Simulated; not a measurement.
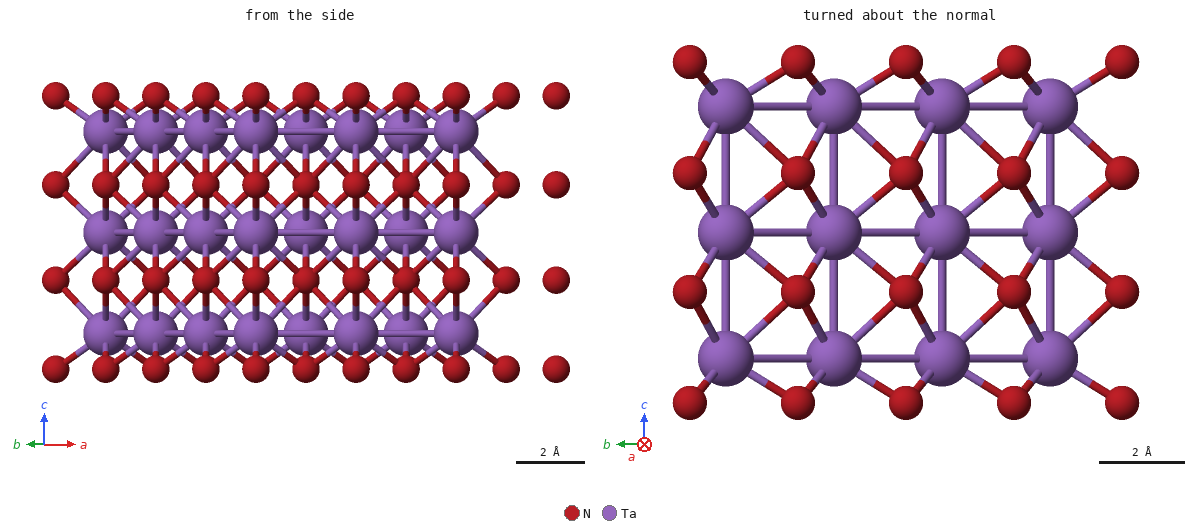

A ball-and-stick picture of a periodic slab, seen from the side and turned about the normal. The surface normal points up in side views; the vacuum is left out. 3×4 cells are drawn in the plane, with atoms at the edges repeated.

The cell holds 3 Ta, 4 N. The slab was cut from bulk TaN (P-6m2).

### With which atoms do the two faces end?

The top face ends in N, the bottom face in N. The two faces are alike.

### How far apart are the outermost atoms along the normal?

About 8 Å from the lowest to the highest atom.

### How are the atomic planes stacked?

Seven planes: N / Ta / N / Ta / N / Ta / N.

### What is the orientation of the surface?

(0 0 1).

The structure comes from a structure as deposited in the Crystallography Open Database, from which a slab was cut. The atoms were relaxed in a fixed cell with the program, DFT PBE, scalar-relativistic, plane waves, PAW.

Run time: the PBE relaxation behind this (7 atoms in its input) took 3.1 min of wall time on one thread of Intel Xeon at 2.5 GHz (Skylake/Cascade Lake), with a peak memory of 0.45 GiB. The host was shared, and the program was a development build.
